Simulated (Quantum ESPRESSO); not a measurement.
# GaN (F-43m): what a setting does to the phonons, part 2 of 5

Aim: how the phonons of GaN (F-43m) move with one setting, and at what cost.

Quantum ESPRESSO 7.5; DFT LDA, scalar-relativistic, plane waves, PseudoDojo norm-conserving pseudopotentials.

So far. Step 2 (A probe with smearing): A gap of 1.8 eV opens on this mesh, so the crystal is taken as an insulator; the start stands at -6.7 GPa. Step 4 (Ground state): The cell stands at 0.008 GPa, close enough for phonons. The relaxed cell has a = 4.453 Å (conventional setting).

## 5. Linear response at Γ

At q = 0 one unit cell holds all displacements; symmetry groups them into irreducible representations that are solved one by one. The response to a field gives ε∞ and the Born charges, which polar modes need.

Contents of ph.in:

```
phonons
&INPUTPH
  prefix = 'x'
  outdir = './tmp'
  fildyn = 'g.dyn'
  tr2_ph = 1.0d-18
  epsil  = .true.
/
0.000000000000 0.000000000000 0.000000000000
```

Started as:

```console
$ OMP_NUM_THREADS=1 mpirun -n 4 ph.x -nk 4 -in ph.in > ph.out
```

The log of the run:

```text
[banners, grids, parts of the stress and lines that vanish by symmetry left out]
[banner, memory and clock lines left out]
Program PHONON v.7.5

     ./tmp/x.save/

     IMPORTANT: XC functional enforced from input :
     Exchange-correlation= PW
                           (   1   4   0   0   0   0   0)
     Any further DFT definition will be discarded
     Please, verify this is what you really want

     G-vector sticks info

     Reading collected, re-writing distributed wavefunctions in ./tmp/

     Number and degeneracy of irreps per q-point
       N         xq(1)         xq(2)         xq(3)   N irreps
       1   0.000000000   0.000000000   0.000000000       2
        3   3

     Calculation of q =    0.0000000   0.0000000   0.0000000

     phonons

     bravais-lattice index     =            0
     lattice parameter (alat)  =       5.9502  a.u.
     unit-cell volume          =     148.9632 (a.u.)^3
     number of atoms/cell      =            2
     number of atomic types    =            2
     kinetic-energy cut-off    =      84.0000  Ry
     charge density cut-off    =     336.0000  Ry
     convergence threshold     =      1.0E-18
     beta                      =       0.7000
     number of iterations used =            4
     Exchange-correlation= PW
                           (   1   4   0   0   0   0   0)

     celldm(1)=    5.95020  celldm(2)=    0.00000  celldm(3)=    0.00000
     celldm(4)=    0.00000  celldm(5)=    0.00000  celldm(6)=    0.00000

     crystal axes: (cart. coord. in units of alat)
               a(1) = ( -0.7071  0.0000  0.7071 )
               a(2) = (  0.0000  0.7071  0.7071 )
               a(3) = ( -0.7071  0.7071  0.0000 )

     reciprocal axes: (cart. coord. in units 2 pi/alat)
               b(1) = ( -0.7071 -0.7071  0.7071 )
               b(2) = (  0.7071  0.7071  0.7071 )
               b(3) = ( -0.7071  0.7071 -0.7071 )

     Atoms inside the unit cell:

     Cartesian axes

     site n.  atom      mass           positions (alat units)
        1  Ga     69.7230   tau(    1) = (    0.00000    0.00000    0.00000  )
        2  N      14.0070   tau(    2) = (   -1.06066    1.06066    1.06066  )

     Computing dynamical matrix for
                    q = (   0.0000000   0.0000000   0.0000000 )

     25 Sym.Ops. (with q -> -q+G )

     G cutoff =  301.3298  (  15473 G-vectors)     FFT grid: ( 36, 36, 36)
     number of k points=    72
                       cart. coord. in units 2pi/alat
        k(    1) = (   0.0000000   0.0000000   0.0000000), wk =   0.0011574
        k(    2) = (  -0.0589256   0.0589256  -0.0589256), wk =   0.0092593
        k(    3) = (  -0.1178511   0.1178511  -0.1178511), wk =   0.0092593
        [... further k-points left out ...]

     PseudoPot. # 1 for Ga read from file:
     ./pseudo/Ga.upf
     Pseudo is Norm-conserving + core correction, Zval = 13.0
     Using radial grid of 1858 points,  6 beta functions with:
                l(1) =   0
                l(2) =   0
                l(3) =   1
                l(4) =   1
                l(5) =   2
                l(6) =   2

     PseudoPot. # 2 for N  read from file:
     ./pseudo/N.upf
     Pseudo is Norm-conserving + core correction, Zval =  5.0
     Using radial grid of 1058 points,  4 beta functions with:
                l(1) =   0
                l(2) =   0
                l(3) =   1
                l(4) =   1

     Mode symmetry, T_d (-43m)  point group:

     Electric field:
     Dielectric constant
     Born effective charges as d Force / d E

     Atomic displacements:
     There are    2 irreducible representations

     Representation     1      3 modes -  To be done

     Representation     2      3 modes -  To be done

     Alpha used in Ewald sum =   2.8000

     Electric Fields Calculation

      iter #   1   av.it.:   8.7
      thresh= 1.000E-02 alpha_mix =  0.700 |ddv_scf|^2 =  5.252E-08

      iter #   2   av.it.:  16.5
      thresh= 2.292E-05 alpha_mix =  0.700 |ddv_scf|^2 =  3.390E-09

      iter #   3   av.it.:  16.4
      thresh= 5.822E-06 alpha_mix =  0.700 |ddv_scf|^2 =  2.075E-10

      iter #   4   av.it.:  16.4
      thresh= 1.441E-06 alpha_mix =  0.700 |ddv_scf|^2 =  2.068E-12

      iter #   5   av.it.:  15.6
      thresh= 1.438E-07 alpha_mix =  0.700 |ddv_scf|^2 =  8.630E-14

      iter #   6   av.it.:  15.3
      thresh= 2.938E-08 alpha_mix =  0.700 |ddv_scf|^2 =  6.666E-16

      iter #   7   av.it.:  15.9
      thresh= 2.582E-09 alpha_mix =  0.700 |ddv_scf|^2 =  1.981E-17

      iter #   8   av.it.:  16.3
      thresh= 4.451E-10 alpha_mix =  0.700 |ddv_scf|^2 =  7.142E-20

     End of electric fields calculation

          Dielectric constant in cartesian axis

          (       5.764477823      -0.000000000      -0.000000000 )
          (       0.000000000       5.764477823      -0.000000000 )
          (      -0.000000000      -0.000000000       5.764477823 )

          Effective charges (d Force / dE) in cartesian axis without acoustic sum rule applied (asr)

           atom    1  Ga    Mean Z*:        2.64536
      Ex  (        2.64536        0.00000        0.00000 )
      Ey  (        0.00000        2.64536       -0.00000 )
      Ez  (        0.00000       -0.00000        2.64536 )
           atom    2  N     Mean Z*:       -2.64582
      Ex  (       -2.64582       -0.00000        0.00000 )
      Ey  (        0.00000       -2.64582       -0.00000 )
      Ez  (       -0.00000       -0.00000       -2.64582 )

          Effective charges Sum: Mean:       -0.00046
             -0.00046        0.00000        0.00000
              0.00000       -0.00046       -0.00000
              0.00000       -0.00000       -0.00046

          Effective charges (d Force / dE) in cartesian axis with asr applied:
           atom    1  Ga    Mean Z*:        2.64559
      E*x (        2.64559        0.00000        0.00000 )
      E*y (        0.00000        2.64559       -0.00000 )
      E*z (        0.00000       -0.00000        2.64559 )
           atom    2  N     Mean Z*:       -2.64559
      E*x (       -2.64559       -0.00000       -0.00000 )
      E*y (       -0.00000       -2.64559        0.00000 )
      E*z (       -0.00000        0.00000       -2.64559 )

     Representation #   1 modes #   1   2   3

     Self-consistent Calculation

      iter #   1   av.it.:   8.9
      thresh= 1.000E-02 alpha_mix =  0.700 |ddv_scf|^2 =  5.380E-07

      iter #   2   av.it.:  15.8
      thresh= 7.335E-05 alpha_mix =  0.700 |ddv_scf|^2 =  1.058E-08

      iter #   3   av.it.:  16.4
      thresh= 1.029E-05 alpha_mix =  0.700 |ddv_scf|^2 =  3.062E-10

      iter #   4   av.it.:  16.3
      thresh= 1.750E-06 alpha_mix =  0.700 |ddv_scf|^2 =  1.593E-11

      iter #   5   av.it.:  16.0
      thresh= 3.991E-07 alpha_mix =  0.700 |ddv_scf|^2 =  1.416E-13

      iter #   6   av.it.:  15.8
      thresh= 3.763E-08 alpha_mix =  0.700 |ddv_scf|^2 =  5.904E-16

[...]
End of self-consistent calculation

     Convergence has been achieved

     Representation #   2 modes #   4   5   6

     Self-consistent Calculation

[...]
iter #   2   av.it.:  16.9
      thresh= 2.622E-04 alpha_mix =  0.700 |ddv_scf|^2 =  9.585E-07

      iter #   3   av.it.:  16.4
      thresh= 9.790E-05 alpha_mix =  0.700 |ddv_scf|^2 =  3.068E-09

      iter #   4   av.it.:  16.5
      thresh= 5.539E-06 alpha_mix =  0.700 |ddv_scf|^2 =  1.983E-11

      iter #   5   av.it.:  16.0
      thresh= 4.453E-07 alpha_mix =  0.700 |ddv_scf|^2 =  6.097E-14

      iter #   6   av.it.:  16.0
      thresh= 2.469E-08 alpha_mix =  0.700 |ddv_scf|^2 =  1.007E-15

      iter #   7   av.it.:  15.9
      thresh= 3.174E-09 alpha_mix =  0.700 |ddv_scf|^2 =  9.307E-18

      iter #   8   av.it.:  15.9
      thresh= 3.051E-10 alpha_mix =  0.700 |ddv_scf|^2 =  2.731E-19

     End of self-consistent calculation

     Convergence has been achieved

     Number of q in the star =    1
     List of q in the star:
          1   0.000000000   0.000000000   0.000000000

          Dielectric constant in cartesian axis

          (       5.764477823      -0.000000000      -0.000000000 )
          (       0.000000000       5.764477823      -0.000000000 )
          (      -0.000000000      -0.000000000       5.764477823 )

          Effective charges (d Force / dE) in cartesian axis without acoustic sum rule applied (asr)

           atom    1  Ga    Mean Z*:        2.64536
      Ex  (        2.64536        0.00000        0.00000 )
      Ey  (        0.00000        2.64536       -0.00000 )
      Ez  (        0.00000       -0.00000        2.64536 )
           atom    2  N     Mean Z*:       -2.64582
      Ex  (       -2.64582       -0.00000        0.00000 )
      Ey  (        0.00000       -2.64582       -0.00000 )
      Ez  (       -0.00000       -0.00000       -2.64582 )

          Effective charges Sum: Mean:       -0.00046
             -0.00046        0.00000        0.00000
              0.00000       -0.00046       -0.00000
              0.00000       -0.00000       -0.00046

          Effective charges (d Force / dE) in cartesian axis with asr applied:
           atom    1  Ga    Mean Z*:        2.64559
      E*x (        2.64559        0.00000        0.00000 )
      E*y (        0.00000        2.64559       -0.00000 )
      E*z (        0.00000       -0.00000        2.64559 )
           atom    2  N     Mean Z*:       -2.64559
      E*x (       -2.64559       -0.00000       -0.00000 )
      E*y (       -0.00000       -2.64559        0.00000 )
      E*z (       -0.00000        0.00000       -2.64559 )

     Diagonalizing the dynamical matrix

     q = (    0.000000000   0.000000000   0.000000000 )

 **************************************************************************
     freq (    1) =      -0.109074 [THz] =      -3.638314 [cm-1]
     freq (    2) =      -0.109074 [THz] =      -3.638314 [cm-1]
     freq (    3) =      -0.109074 [THz] =      -3.638314 [cm-1]
     freq (    4) =      16.604509 [THz] =     553.866818 [cm-1]
     freq (    5) =      16.604509 [THz] =     553.866818 [cm-1]
     freq (    6) =      16.604509 [THz] =     553.866818 [cm-1]
 **************************************************************************

     Mode symmetry, T_d (-43m)  point group:

     freq (   1-   3) =         -3.6  [cm-1]   --> T_2  G_15 P_4   I+R
     freq (   4-   6) =        553.9  [cm-1]   --> T_2  G_15 P_4   I+R
```

Run time: 2 min. Hardware: 4 MPI ranks of Intel Xeon Platinum 8488C (Sapphire Rapids), shared host; 8.1 min of CPU time.

This step gave:

* miss of the charge sum rule: 4.60e-4 e
* largest acoustic frequency at the zone centre before the sum rule: -3.64 cm⁻¹
* highest optical zone-centre mode (no LO-TO term): 553.9 cm⁻¹
* lowest optical zone-centre mode: 553.9 cm⁻¹
* mean high-frequency dielectric constant: 5.764
* largest Born charge in size (third of the trace): 2.646 e

Born charge (rows field, columns displacement), before the sum rule (e), principal values of the symmetric part by kind of site:

```csv
atom,atoms with these values,low,middle,high,mean
Ga1,1,2.65,2.65,2.65,2.65
N2,1,-2.65,-2.65,-2.65,-2.65
```

In full for N2:

```
-2.65  0.00  0.00
 0.00 -2.65  0.00
 0.00  0.00 -2.65
```

High-frequency dielectric tensor:

```
5.76 0.00 0.00
0.00 5.76 0.00
0.00 0.00 5.76
```

The acoustic modes at Γ come out as far as 3.6 cm⁻¹ from zero, where they should vanish, a small numerical error; the Born charges miss their sum rule by 4.6e-4 e, which is good.

## 6. Modes with the sum rule

A rigid shift of the crystal must cost nothing, but grids and finite bases break this; the acoustic sum rule is imposed before the matrix is diagonalised again. With Born charges the intensities follow, and the static dielectric tensor.

Contents of dynmat.in:

```
&INPUT
  fildyn = 'g.dyn'
  asr    = 'simple'
  fileig = 'dynmat.eig'
  lperm  = .true.
/
```

Started as:

```console
$ dynmat.x -in dynmat.in > dynmat.out
```

The log of the run:

```text
[banner, memory and clock lines left out]
Program DYNMAT v.7.5

     Reading Dynamical Matrix from file g.dyn
     ...Force constants read
     ...epsilon and Z* read
     A direction for q was not specified:TO-LO splitting will be absent

     Polarizability (A^3 units)
     multiply by 0.386375 for Clausius-Mossotti correction
         8.369273    0.000000   -0.000000
        -0.000000    8.369273   -0.000000
        -0.000000   -0.000000    8.369273

     IR activities are in (D/A)^2/amu units

# mode   [cm-1]    [THz]      IR
    1     -0.00   -0.0000    0.0000
    2      0.00    0.0000    0.0000
    3      0.00    0.0000    0.0000
    4    553.86   16.6044   13.8444
    5    553.86   16.6044   13.8444
    6    553.86   16.6044   13.8444

Electronic dielectric permittivity tensor (relative, adimensional)
         5.764478    0.000000   -0.000000
        -0.000000    5.764478   -0.000000
        -0.000000   -0.000000    5.764478

 ... with zone-center polar mode contributions
        10.125032    0.000000   -0.000000
         0.000000   10.125032    0.000000
        -0.000000    0.000000   10.125032
```

It took 0.62 s on 1 thread.

Numbers from this step:

* mean static dielectric constant: 10.12

Unit eigenvectors of the mass-weighted matrix after the sum rule; no LO-TO term. The modes at Γ (shares of kinetic energy by element, %):

```csv
mode,frequency (cm⁻¹),symmetry,Ga %,N %
1,0.0,acoustic,83,17
2,0.0,acoustic,83,17
3,0.0,acoustic,83,17
4,553.9,T2,17,83
5,553.9,T2,17,83
6,553.9,T2,17,83
```

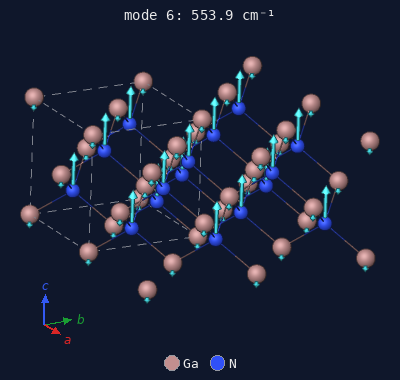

Displacement patterns of mode 6 at Γ; arrows are exaggerated. Bonds to atoms that aren't drawn are left out. 2×2×1 conventional cells are drawn. Some periodic images of atoms are drawn too.

Degenerate modes summed, no LO-TO term. Lines of the infrared spectrum (strongest = 100):

```
position (cm⁻¹)  lines merged  label  IR intensity, relative
            554             3     T2                     100
```

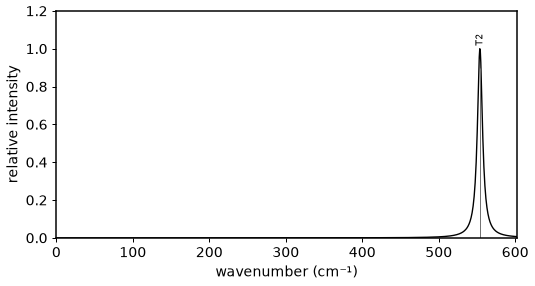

The infrared spectrum, broadened with Lorentzians of width 8 cm⁻¹; bars mark the lines.

Static dielectric tensor (ions relaxed, fixed cell):

```
10.12  0.00  0.00
 0.00 10.12  0.00
 0.00  0.00 10.12
```

The rule moves no optical mode by more than 0.1 cm⁻¹.

## 7. Modes along a direction of q (1 0 0)

A longitudinal polar mode sets up a macroscopic field that stiffens it; the term hangs on the direction from which q goes to zero.

Contents of dynmat.in:

```
&INPUT
  fildyn = 'g.dyn'
  asr    = 'simple'
  fileig = 'dynmat.eig'
  q(1)   = 1.0
  q(2)   = 0.0
  q(3)   = 0.0
/
```

Started as:

```console
$ dynmat.x -in dynmat.in > dynmat.out
```

The log of the run:

```text
[banner, memory and clock lines left out]
Program DYNMAT v.7.5

     Reading Dynamical Matrix from file g.dyn
     ...Force constants read
     ...epsilon and Z* read

     Polarizability (A^3 units)
     multiply by 0.386375 for Clausius-Mossotti correction
         8.369273    0.000000   -0.000000
        -0.000000    8.369273   -0.000000
        -0.000000   -0.000000    8.369273

     IR activities are in (D/A)^2/amu units

# mode   [cm-1]    [THz]      IR
    1     -0.00   -0.0000    0.0000
    2     -0.00   -0.0000    0.0000
    3      0.00    0.0000    0.0000
    4    553.86   16.6044   13.8444
    5    553.86   16.6044   13.8444
    6    734.04   22.0060   13.8444
```

Run time: 0.61 s. Hardware: 1 thread.

Numbers from this step:

| Quantity | Value |
| --- | --- |
| highest mode moved by the LO-TO term | 734.0 cm⁻¹ |

Zone-centre frequencies as printed; negative means imaginary. Modes:

```
mode  frequency (cm⁻¹)
   1                 0
   2                 0
   3                 0
   4             553.9
   5             553.9
   6               734
```

The field moves one mode, from 554 to 734 cm⁻¹; the others stay.

## 8. Ground state, k mesh 2×2×2

The response is a sum over the zone, so the k mesh is scanned at a fixed cell.

Contents of scf.in:

```
&CONTROL
  calculation = 'scf'
  prefix      = 'x'
  outdir      = './tmp'
  pseudo_dir  = './pseudo'
  tprnfor     = .true.
  tstress     = .true.
/
&SYSTEM
  ibrav       = 0
  nat         = 2
  ntyp        = 2
  ecutwfc     = 84.0
  occupations = 'fixed'
  nbnd        = 11
/
&ELECTRONS
  conv_thr         = 1.0d-12
  mixing_beta      = 0.7
  electron_maxstep = 100
/
ATOMIC_SPECIES
 Ga     69.7230  Ga.upf
 N      14.0070  N.upf
CELL_PARAMETERS angstrom
    -2.226472963    0.000000000    2.226472963
     0.000000000    2.226472963    2.226472963
    -2.226472963    2.226472963    0.000000000
ATOMIC_POSITIONS crystal
 Ga     0.000000000   0.000000000   0.000000000
 N      0.750000000   0.750000000   0.750000000
K_POINTS automatic
 2 2 2 0 0 0
```

Started as:

```console
$ OMP_NUM_THREADS=1 mpirun -n 4 pw.x -nk 2 -in scf.in > scf.out
```

The log of the run:

```text
[banners, grids, parts of the stress and lines that vanish by symmetry left out]
[banner, memory and clock lines left out]
Program PWSCF v.7.5

[...]
kinetic-energy cutoff     =      84.0000  Ry
     charge density cutoff     =     336.0000  Ry
     scf convergence threshold =      1.0E-12
[...]
Exchange-correlation= SLA  PW   NOGX NOGC
                           (   1   4   0   0   0   0   0)
[...]
24 Sym. Ops. (no inversion) found
[...]
number of k points=     3
[...]
End of self-consistent calculation
[...]
highest occupied, lowest unoccupied level (ev):    11.4308   13.1442
!    total energy              =    -173.42001287 Ry
[...]
convergence has been achieved in  13 iterations
[...]
atom    1 type  1   force =     0.00000000    0.00000000    0.00000000
     atom    2 type  2   force =    -0.00000000   -0.00000000   -0.00000000
     Total force =     0.000000     Total SCF correction =     0.000000
[...]
total   stress  (Ry/bohr**3)                   (kbar)     P=       34.04
[...]
XML data file, charge density, pseudopotentials, collected wavefunctions
```

It took 1.5 s on 4 MPI ranks.

## 9. Linear response at Γ, k mesh 2×2×2

It starts from a fresh copy of the ground state of step 8.

ph.in: that of step 5 with these lines changed.

```diff
@@ -4,3 +4,3 @@
   outdir = './tmp'
-  fildyn = 'g.dyn'
+  fildyn = 's.dyn'
   tr2_ph = 1.0d-18
```

Started as:

```console
$ OMP_NUM_THREADS=1 mpirun -n 4 ph.x -nk 2 -in ph.in > ph.out
```

The log of the run:

```text
[banners, grids, parts of the stress and lines that vanish by symmetry left out]
[banner, memory and clock lines left out]
Program PHONON v.7.5

[...]
Exchange-correlation= PW
                           (   1   4   0   0   0   0   0)
[...]
kinetic-energy cut-off    =      84.0000  Ry
     charge density cut-off    =     336.0000  Ry
     convergence threshold     =      1.0E-18
[...]
Exchange-correlation= PW
                           (   1   4   0   0   0   0   0)
[...]
q = (   0.0000000   0.0000000   0.0000000 )
     25 Sym.Ops. (with q -> -q+G )
     G cutoff =  301.3298  (   7737 G-vectors)     FFT grid: ( 36, 36, 36)
     number of k points=     3
[...]
Mode symmetry, T_d (-43m)  point group:
[...]
Dielectric constant
[...]
End of electric fields calculation
          Dielectric constant in cartesian axis
          (      34.293880868      -0.000000000       0.000000000 )
[...]
Ey  (       -0.00000        2.23140       -0.00000 )
      Ez  (       -0.00000        0.00000        2.23140 )
           atom    2  N     Mean Z*:       -7.36135
      Ex  (       -7.36135       -0.00000        0.00000 )
      Ey  (       -0.00000       -7.36135        0.00000 )
      Ez  (        0.00000        0.00000       -7.36135 )
          Effective charges Sum: Mean:       -5.12995
[...]
Effective charges (d Force / dE) in cartesian axis with asr applied:
           atom    1  Ga    Mean Z*:        4.79637
[...]
atom    2  N     Mean Z*:       -4.79637
[...]
q = (    0.000000000   0.000000000   0.000000000 )
[...]
freq (    1) =       0.057986 [THz] =       1.934199 [cm-1]
     freq (    2) =       0.057986 [THz] =       1.934199 [cm-1]
     freq (    3) =       0.057986 [THz] =       1.934199 [cm-1]
     freq (    4) =      16.811872 [THz] =     560.783681 [cm-1]
     freq (    5) =      16.811872 [THz] =     560.783681 [cm-1]
     freq (    6) =      16.811872 [THz] =     560.783681 [cm-1]
[...]
Mode symmetry, T_d (-43m)  point group:
     freq (   1-   3) =          1.9  [cm-1]   --> T_2  G_15 P_4   I+R
     freq (   4-   6) =        560.8  [cm-1]   --> T_2  G_15 P_4   I+R
```

It took 11 s on 4 MPI ranks.

(Continued in part 3 of 5.)

[Host names and launcher messages were left out of these logs when they were recorded.]

[Logs are printed without paths, hosts, clocks, repeated set-up lines and the standing remarks that a program may print on its own settings, such as how far it seeks lower states.]

[Hosts, paths, dates, database ids (printed as entryN), source tags and the programs' standing remarks are cut or masked in the printed files.]
